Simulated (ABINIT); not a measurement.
## SrTiO3 (Tausonite): G0W0 with and without spin-orbit coupling

Aim: spinor G0W0 for SrTiO3 (Tausonite) beside the scalar-relativistic result.

Calculated with ABINIT 10.8.3; PBE and many-body steps on it, plane waves.

**What was measured.**

- Gap 3.77 eV: direct gap (M0 critical point); spectroscopic ellipsometry, second-derivative fit; 300 K; bulk crystal (commercial single crystal) (“Optical probe of ferroelectric order in bulk and thin film perovskite titanates”, 2013, arxiv:1309.1245).

## Step 1: The structure

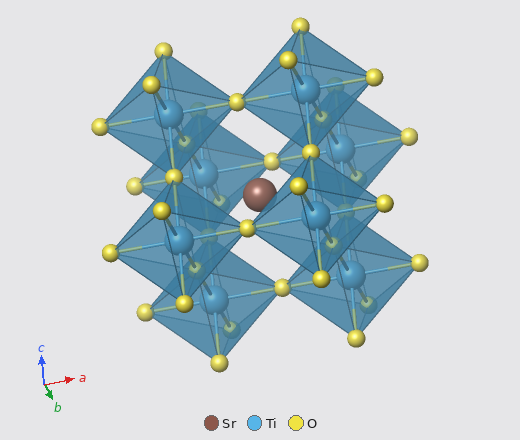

The cell as given, from a free direction (strontium brown, titanium blue, oxygen yellow). Some periodic images of atoms are drawn too.

The cell and positions come from the Crystallography Open Database and are kept as given unless a step says otherwise.

## Step 2: Empty states on the mesh, 4×4×4 mesh, 79 bands

This step: ABINIT 10.8.3; DFT, PBE, plane waves, norm-conserving pseudopotentials.

The sums over transitions need many empty states on a uniform mesh; this step solves for them.

run.abi

```
acell 3*1.0 Angstrom
rprim 
  3.905280000000 0.000000000000 0.000000000000
  0.000000000000 3.905280000000 0.000000000000
  0.000000000000 0.000000000000 3.905280000000
ntypat 3
znucl 38 22 8
natom 5
typat 1 2 3 3 3
xred 
  0.500000000000 0.500000000000 0.500000000000
  0.000000000000 0.000000000000 0.000000000000
  0.500000000000 0.000000000000 0.000000000000
  0.000000000000 0.500000000000 0.000000000000
  0.000000000000 0.000000000000 0.500000000000
pp_dirpath "pseudos"
pseudos "Sr.upf, Ti.upf, O.upf"
ecut 38
ngkpt 4 4 4
nshiftk 1
shiftk 0 0 0
kptopt 1
chksymbreak 0
iscf -2
irdden 1
istwfk *1
nband 79
nbdbuf 6
tolwfr 1e-09
nstep 60
prtvol 0
indata_prefix "in"
outdata_prefix "out"
tmpdata_prefix "tmp"
```

Run with:

```console
$ OMP_NUM_THREADS=1 mpirun -n 8 abinit run.abi > log
```

Numbers of over 12 decimals in the logs are rounded to 6 here.

What it wrote:

```text
.Version 10.8.3 of ABINIT. v10.8.2 released Aug 2026.

 Symmetries : space group Pm -3 m (#221); Bravais cP (primitive cubic)
[... echo of the input left out ...]
== DATASET  1 ==================================================================
-   mpi_nproc: 8, omp_nthreads: 1 (-1 if OMP is not activated)
-    --> not optimal distribution: autoparal keyword recommended in input file <--

--- !DatasetInfo
iteration_state: {dtset: 1, }
dimensions: {natom: 5, nkpt: 10, mband: 79, nsppol: 1, nspinor: 1, nspden: 1, mpw: 4632, }
cutoff_energies: {ecut:  38.0, pawecutdg:  -1.0, }
[...]
1.59114    1.59114    1.59114    1.63120    1.63120    1.66781    1.66781    1.66781
   1.68899    1.69033    1.77284    1.78732    1.78732    1.78732    1.92416    1.92416
   1.92416    1.92556    1.92556    1.95122    1.95122    1.95122    2.02822
 prteigrs : prtvol=0 or 1, do not print more k-points.

== END DATASET(S) ==============================================================
================================================================================

 -outvars: echo values of variables after computation  --------
            nband          79
             nkpt          10
          spgroup         221
 [... the other variables as echoed above ...]

 Calculation completed.
```

Run time: 23 s. Hardware: 8 MPI ranks of Arm Neoverse V2, shared host; peak memory 0.57 GiB; 3.1 min of CPU time.

Numbers from this step:

```
gap                                                           : 1.908 eV
k of the valence top                                          : 0.5, 0.5, 0.5
k of the conduction bottom                                    : 0, 0, 0
least direct gap                                              : 2.263 eV
k points computed                                             : 10
lowest point of the top converged band, above the valence top : 43.96 eV
```

On this mesh the gap is 1.908 eV.

The density comes from a self-consistent run that is not shown.

## Step 3: Screening, 4×4×4 mesh, 73 bands, screening to 119.7 eV

The RPA dielectric matrix is built and inverted for each q.

This step: RPA screening on PBE, plane waves, norm-conserving pseudopotentials.

run.abi: that of step 2 with these lines changed.

```diff
@@ -23,10 +23,11 @@
 chksymbreak 0
-iscf -2
-irdden 1
 istwfk *1
-nband 79
-nbdbuf 6
-tolwfr 1e-09
-nstep 60
-prtvol 0
+occopt 1
+irdwfk 1
+optdriver 3
+nband 73
+ecuteps 4.4
+inclvkb 0
+awtr 1
+symchi 1
 indata_prefix "in"
```

What it wrote:

```text
.Version 10.8.3 of ABINIT. v10.8.2 released Aug 2026.

 Symmetries : space group Pm -3 m (#221); Bravais cP (primitive cubic)
[... echo of the input left out ...]
== DATASET  1 ==================================================================
-   mpi_nproc: 8, omp_nthreads: 1 (-1 if OMP is not activated)

--- !DatasetInfo
iteration_state: {dtset: 1, }
dimensions: {natom: 5, nkpt: 10, mband: 73, nsppol: 1, nspinor: 1, nspden: 1, mpw: 4632, }
cutoff_energies: {ecut:  38.0, pawecutdg:  -1.0, }
electrons: {nelect:   4.00000000E+01, charge:   0.00000000E+00, occopt:   1.00000000E+00, tsmear:   1.00000000E-02, }

 SCREENING: Calculation of the susceptibility and dielectric matrices

 Based on a program developped by R.W. Godby, V. Olevano, G. Onida, and L. Reining.
 Incorporated in ABINIT by V. Olevano, G.-M. Rignanese, and M. Torrent.
.Using double precision arithmetic ; gwpc =  8

[... cell and pseudopotentials left out ...]
--------------------------------------------------------------------------------

 ==== K-mesh for the wavefunctions ====
 Number of points in the irreducible wedge :    10
[... list of points left out ...]
 Together with 48 symmetry operations and time-reversal symmetry
 yields    64 points in the full Brillouin Zone.

 ==== Q-mesh for the screening function ====
 Number of points in the irreducible wedge :    10
[... list of points left out ...]
 Together with 48 symmetry operations and time-reversal symmetry
 yields    64 points in the full Brillouin Zone.

 setmesh: FFT mesh size selected  =    27x   27x   27
          total number of points  =        19683

 vcoul_init : cutoff-mode = AUXILIARY_FUNCTION
 q-points for optical limit:   1
     1)      0.000010    0.000020    0.000030

- screening: taking advantage of time-reversal symmetry
- Maximum band index for partially occupied states nbvw = 20
- Remaining bands to be divided among processors   nbcw = 53
- Number of bands treated by each node ~6

 Number of electrons calculated from density =   40.0000; Expected =   40.0000
 average of density, n =  0.099519
 r_s =    1.3387
 omega_plasma =   30.4305 [eV]

 calculating chi0 at frequencies [eV] :
  1    0.000000E+00    0.000000E+00
  2    0.000000E+00    3.043050E+01

--------------------------------------------------------------------------------
  q-point number  1        q = ( 0.000000, 0.000000, 0.000000) [r.l.u.]
--------------------------------------------------------------------------------
[... chi0 elements left out ...]
 For q-point:  0.000010 0.000020 0.000030
  dielectric constant =   7.4580
  dielectric constant without local fields =   7.9010

  Average fulfillment of the sum rule on Im[epsilon] for q-point    1 :     47.87  [%]
[... wings left out ...]
  q-point number  2        q = ( 0.250000, 0.000000, 0.000000) [r.l.u.]
--------------------------------------------------------------------------------
[... chi0 elements left out ...]
  Average fulfillment of the sum rule on Im[epsilon] for q-point    2 :     64.47  [%]

 [... 8 further q-points ...]
```

Run time: 15 s. Hardware: 8 MPI ranks; peak memory 1.4 GiB; 2 min of CPU time.

This step gave:

```yaml
eps_infinity_with_local_fields_on_this_mesh_along_the_program_s_q_direction: 7.458
the_same_without_local_fields: 7.901
plasma_frequency: 30.43 eV
plane_waves_in_the_screening_matrix: 179
```

Local fields lower ε∞ by 6 %. On a Γ-centred mesh this coarse the value itself is usually too large, while a short band sum pulls it down.

## Step 4: Scalar-relativistic

The self-energy is evaluated for the states that the input lists, and the levels follow from it, in one-shot runs by the linearised quasiparticle equation.

This step: G0W0 on PBE, plane waves, norm-conserving pseudopotentials.

run.abi: that of step 3 with these lines changed.

```diff
@@ -26,8 +26,17 @@
 irdwfk 1
-optdriver 3
+optdriver 4
 nband 73
+gwcalctyp 0
+ecutsigx 38
+symsigma 1
+nkptgw 2
+kptgw 
+  0.5000000000 0.5000000000 0.5000000000
+  0.0000000000 0.0000000000 0.0000000000
+bdgw 
+  18 23
+  18 23
 ecuteps 4.4
-inclvkb 0
-awtr 1
-symchi 1
+irdscr 1
+ppmodel 1
 indata_prefix "in"
```

What it wrote:

```text
.Version 10.8.3 of ABINIT. v10.8.2 released Aug 2026.

 Symmetries : space group Pm -3 m (#221); Bravais cP (primitive cubic)
[... echo of the input left out ...]
== DATASET  1 ==================================================================
-   mpi_nproc: 8, omp_nthreads: 1 (-1 if OMP is not activated)

--- !DatasetInfo
iteration_state: {dtset: 1, }
dimensions: {natom: 5, nkpt: 10, mband: 73, nsppol: 1, nspinor: 1, nspden: 1, mpw: 4632, }
cutoff_energies: {ecut:  38.0, pawecutdg:  -1.0, }
electrons: {nelect:   4.00000000E+01, charge:   0.00000000E+00, occopt:   1.00000000E+00, tsmear:   1.00000000E-02, }

 SIGMA: Calculation of the GW corrections

 Based on a program developped by R.W. Godby, V. Olevano, G. Onida, and L. Reining.
 Incorporated in ABINIT by V. Olevano, G.-M. Rignanese, and M. Torrent.
.Using double precision arithmetic ; gwpc =  8

[... cell and pseudopotentials left out ...]
--------------------------------------------------------------------------------

 ==== K-mesh for the wavefunctions ====
 Number of points in the irreducible wedge :    10
[... list of points left out ...]
 Together with 48 symmetry operations and time-reversal symmetry
 yields    64 points in the full Brillouin Zone.

 ==== Q-mesh for screening function ====
 Number of points in the irreducible wedge :    10
[... list of points left out ...]
 Together with 48 symmetry operations and time-reversal symmetry
 yields    64 points in the full Brillouin Zone.

 vcoul_init : cutoff-mode = AUXILIARY_FUNCTION
 q-points for optical limit:   1
     1)      0.000010    0.000020    0.000030
 setmesh: FFT mesh size selected  =    45x   45x   45
          total number of points  =        91125

 Number of electrons calculated from density =   40.0000; Expected =   40.0000
 average of density, n =  0.099519
 r_s =    1.3387
 omega_plasma =   30.4305 [eV]

 === KS Band Gaps ===
  >>>> For spin  1
   Minimum direct gap =   2.2628 [eV], located at k-point      :   0.0000  0.0000  0.0000
   Fundamental gap    =   1.9077 [eV], Top of valence bands at :   0.5000  0.5000  0.5000
                                       Bottom of conduction at :   0.0000  0.0000  0.0000
 SIGMA fundamental parameters:
 PLASMON POLE MODEL  1
 number of plane-waves for SigmaX                 4457
 number of plane-waves for SigmaC and W            179
 number of plane-waves for wavefunctions          4457
 number of bands                                    73
 number of independent spin polarizations            1
 number of spinorial components                      1
 number of k-points in IBZ                          10
 number of q-points in IBZ                          10
 number of symmetry operations                      48
 number of k-points in BZ                           64
 number of q-points in BZ                           64
 number of frequencies for dSigma/dE                 9
 frequency step for dSigma/dE [eV]                0.25
 number of omega for Sigma on real axis              0
 max omega for Sigma on real axis  [eV]           0.00
 zcut for avoiding poles [eV]                     0.10

 EPSILON^-1 parameters (SCR file):
 dimension of the eps^-1 matrix on file            179
 dimension of the eps^-1 matrix used               179
 number of plane-waves for wavefunctions          4457
 number of bands                                    73
 number of q-points in IBZ                          10
 number of frequencies                               2
 number of real frequencies                          1
 number of imag frequencies                          1

 matrix elements of self-energy operator (all in [eV])

 Perturbative Calculation

--- !SelfEnergy_ee
iteration_state: {dtset: 1, }
kpoint     : [   0.500,    0.500,    0.500, ]
spin       : 1
KS_gap     :    4.517
QP_gap     :    6.453
Delta_QP_KS:    1.936
data: !SigmaeeData |
     Band     E0 <VxcDFT>   SigX SigC(E0)      Z dSigC/dE  Sig(E)    E-E0       E
       18   6.925 -20.195 -25.189   5.275   0.771  -0.298 -19.978   0.216   7.142
       19   6.925 -20.195 -25.189   5.275   0.771  -0.298 -19.978   0.216   7.142
       20   6.925 -20.195 -25.189   5.275   0.771  -0.298 -19.978   0.216   7.142
       21  11.442 -21.983 -12.959  -6.118   0.741  -0.350 -19.831   2.152  13.594
       22  11.442 -21.983 -12.959  -6.118   0.741  -0.350 -19.831   2.152  13.594
       23  11.442 -21.983 -12.959  -6.118   0.741  -0.350 -19.831   2.152  13.594

--- !SelfEnergy_ee
iteration_state: {dtset: 1, }
kpoint     : [   0.000,    0.000,    0.000, ]
spin       : 1
KS_gap     :    2.263
QP_gap     :    3.885
Delta_QP_KS:    1.622
data: !SigmaeeData |
     Band     E0 <VxcDFT>   SigX SigC(E0)      Z dSigC/dE  Sig(E)    E-E0       E
[...]
21   8.833 -18.883 -11.450  -5.111   0.785  -0.273 -17.059   1.824  10.657
       22   8.833 -18.883 -11.450  -5.111   0.785  -0.273 -17.059   1.824  10.657
       23   8.833 -18.883 -11.450  -5.111   0.785  -0.273 -17.059   1.824  10.657

== END DATASET(S) ==============================================================
================================================================================

 -outvars: echo values of variables after computation  --------
           etotal      0.0000000000E+00
            nband          73
             nkpt          10
          spgroup         221
 [... the other variables as echoed above ...]

 Calculation completed.
```

It took 5.3 s on 8 MPI ranks; peak memory 1.6 GiB; 41 s of CPU time.

This step gave:

| Item | Value |
| --- | --- |
| G0W0 gap on the points computed | 3.515 eV |
| starting gap on the mesh | 1.908 eV |
| k of the valence top | 0.5, 0.5, 0.5 |
| k of the conduction bottom | 0, 0, 0 |
| Z at the valence top | 0.771 |
| Z at the conduction bottom | 0.785 |
| least direct G0W0 gap on the computed points | 3.885 eV |

The gap on the mesh goes from 1.91 eV to 3.51 eV, a correction of +1.61 eV.

## Step 5: Empty states on the mesh, 4×4×4 mesh, 160 bands

This step: DFT, PBE with spin-orbit coupling, plane waves, norm-conserving pseudopotentials.

run.abi: that of step 4 with these lines changed.

```diff
@@ -18,2 +18,3 @@
 ecut 38
+nspinor 2
 ngkpt 4 4 4
@@ -23,20 +24,10 @@
 chksymbreak 0
+iscf -2
+irdden 1
 istwfk *1
-occopt 1
-irdwfk 1
-optdriver 4
-nband 73
-gwcalctyp 0
-ecutsigx 38
-symsigma 1
-nkptgw 2
-kptgw 
-  0.5000000000 0.5000000000 0.5000000000
-  0.0000000000 0.0000000000 0.0000000000
-bdgw 
-  18 23
-  18 23
-ecuteps 4.4
-irdscr 1
-ppmodel 1
+nband 160
+nbdbuf 14
+tolwfr 1e-09
+nstep 60
+prtvol 0
 indata_prefix "in"
```

What it wrote:

```text
.Version 10.8.3 of ABINIT. v10.8.2 released Aug 2026.

 Symmetries : space group Pm -3 m (#221); Bravais cP (primitive cubic)
[... echo of the input left out ...]
== DATASET  1 ==================================================================
-   mpi_nproc: 8, omp_nthreads: 1 (-1 if OMP is not activated)
-    --> not optimal distribution: autoparal keyword recommended in input file <--

--- !DatasetInfo
iteration_state: {dtset: 1, }
dimensions: {natom: 5, nkpt: 10, mband: 160, nsppol: 1, nspinor: 2, nspden: 1, mpw: 4632, }
cutoff_energies: {ecut:  38.0, pawecutdg:  -1.0, }
[...]
1.92556    1.92556    1.92599    1.92599    1.92599    1.92599    1.95117    1.95117
   1.95117    1.95117    1.95118    1.95118    2.02823    2.02825    2.02828    2.02838
 prteigrs : prtvol=0 or 1, do not print more k-points.

== END DATASET(S) ==============================================================
================================================================================

 -outvars: echo values of variables after computation  --------
            nband         160
             nkpt          10
          spgroup         221
 [... the other variables as echoed above ...]

 Calculation completed.
```

Wall time 2.1 min (8 MPI ranks); peak memory 0.84 GiB; 17 min of CPU time.

This step gave:

```
gap                                                           : 1.874 eV
k of the valence top                                          : 0.5, 0.5, 0.5
k of the conduction bottom                                    : 0, 0, 0
least direct gap                                              : 2.214 eV
k points computed                                             : 10
lowest point of the top converged band, above the valence top : 43.95 eV
```

On this mesh the gap is 1.874 eV.

The density comes from a self-consistent run that is not shown, made with spin-orbit coupling and fully relativistic files.

## Step 6: Screening, 4×4×4 mesh, 146 bands, screening to 119.7 eV

This step: RPA screening on PBE with spin-orbit coupling, plane waves, norm-conserving pseudopotentials.

run.abi: that of step 5 with these lines changed.

```diff
@@ -24,10 +24,11 @@
 chksymbreak 0
-iscf -2
-irdden 1
 istwfk *1
-nband 160
-nbdbuf 14
-tolwfr 1e-09
-nstep 60
-prtvol 0
+occopt 1
+irdwfk 1
+optdriver 3
+nband 146
+ecuteps 4.4
+inclvkb 0
+awtr 1
+symchi 1
 indata_prefix "in"
```

What it wrote:

```text
.Version 10.8.3 of ABINIT. v10.8.2 released Aug 2026.

 Symmetries : space group Pm -3 m (#221); Bravais cP (primitive cubic)
[... echo of the input left out ...]
== DATASET  1 ==================================================================
-   mpi_nproc: 8, omp_nthreads: 1 (-1 if OMP is not activated)

--- !DatasetInfo
iteration_state: {dtset: 1, }
dimensions: {natom: 5, nkpt: 10, mband: 146, nsppol: 1, nspinor: 2, nspden: 1, mpw: 4632, }
cutoff_energies: {ecut:  38.0, pawecutdg:  -1.0, }
electrons: {nelect:   4.00000000E+01, charge:   0.00000000E+00, occopt:   1.00000000E+00, tsmear:   1.00000000E-02, }

 SCREENING: Calculation of the susceptibility and dielectric matrices

 Based on a program developped by R.W. Godby, V. Olevano, G. Onida, and L. Reining.
 Incorporated in ABINIT by V. Olevano, G.-M. Rignanese, and M. Torrent.
.Using double precision arithmetic ; gwpc =  8

[... cell and pseudopotentials left out ...]
--------------------------------------------------------------------------------

 ==== K-mesh for the wavefunctions ====
 Number of points in the irreducible wedge :    10
[... list of points left out ...]
 Together with 48 symmetry operations and time-reversal symmetry
 yields    64 points in the full Brillouin Zone.

 ==== Q-mesh for the screening function ====
 Number of points in the irreducible wedge :    10
[... list of points left out ...]
 Together with 48 symmetry operations and time-reversal symmetry
 yields    64 points in the full Brillouin Zone.

 setmesh: FFT mesh size selected  =    27x   27x   27
          total number of points  =        19683

 vcoul_init : cutoff-mode = AUXILIARY_FUNCTION
 q-points for optical limit:   1
     1)      0.000010    0.000020    0.000030

- screening: taking advantage of time-reversal symmetry
- Maximum band index for partially occupied states nbvw = 40
- Remaining bands to be divided among processors   nbcw = 106
- Number of bands treated by each node ~13

 Number of electrons calculated from density =   40.0000; Expected =   40.0000
 average of density, n =  0.099519
 r_s =    1.3387
 omega_plasma =   30.4305 [eV]

 calculating chi0 at frequencies [eV] :
  1    0.000000E+00    0.000000E+00
  2    0.000000E+00    3.043050E+01

--------------------------------------------------------------------------------
  q-point number  1        q = ( 0.000000, 0.000000, 0.000000) [r.l.u.]
--------------------------------------------------------------------------------
[... chi0 elements left out ...]
 For q-point:  0.000010 0.000020 0.000030
  dielectric constant =   7.5052
  dielectric constant without local fields =   7.9498

  Average fulfillment of the sum rule on Im[epsilon] for q-point    1 :     47.89  [%]
[... wings left out ...]
  q-point number  2        q = ( 0.250000, 0.000000, 0.000000) [r.l.u.]
--------------------------------------------------------------------------------
[... chi0 elements left out ...]
  Average fulfillment of the sum rule on Im[epsilon] for q-point    2 :     64.53  [%]

 [... 8 further q-points ...]
```

Run time: 1.9 min. Hardware: 8 MPI ranks; peak memory 3.8 GiB; 15 min of CPU time.

Numbers from this step:

```
ε∞ with local fields, on this mesh, along the program's q direction : 7.505
the same without local fields                                       : 7.950
plasma frequency                                                    : 30.43 eV
plane waves in the screening matrix                                 : 179
```

[end of part 1 of 2]

[Paths, hosts, dates, memory and timing lines, banners, echoed tables and standing remarks are left out of the program output.]

[Logs are printed without paths, hosts, clocks, repeated set-up lines and the standing remarks that a program may print on its own settings, such as how far it seeks lower states.]

[Runs of the session that timed out or met a known fault of the program may be left out.]

[Hosts, paths, dates, database ids (printed as entryN), source tags and the programs' standing remarks are cut or masked in the printed files.]

[G0W0 gaps are taken among the corrected bands and points alone; a level outside them can change the order at an edge.]

[Where the unnamed code stands beside ABINIT at settings called matched, ABINIT's density can come from a denser mesh and the files from another edition; pairs whose starting gaps differed by over 0.03 eV were left out, so agreement reads better than it is.]
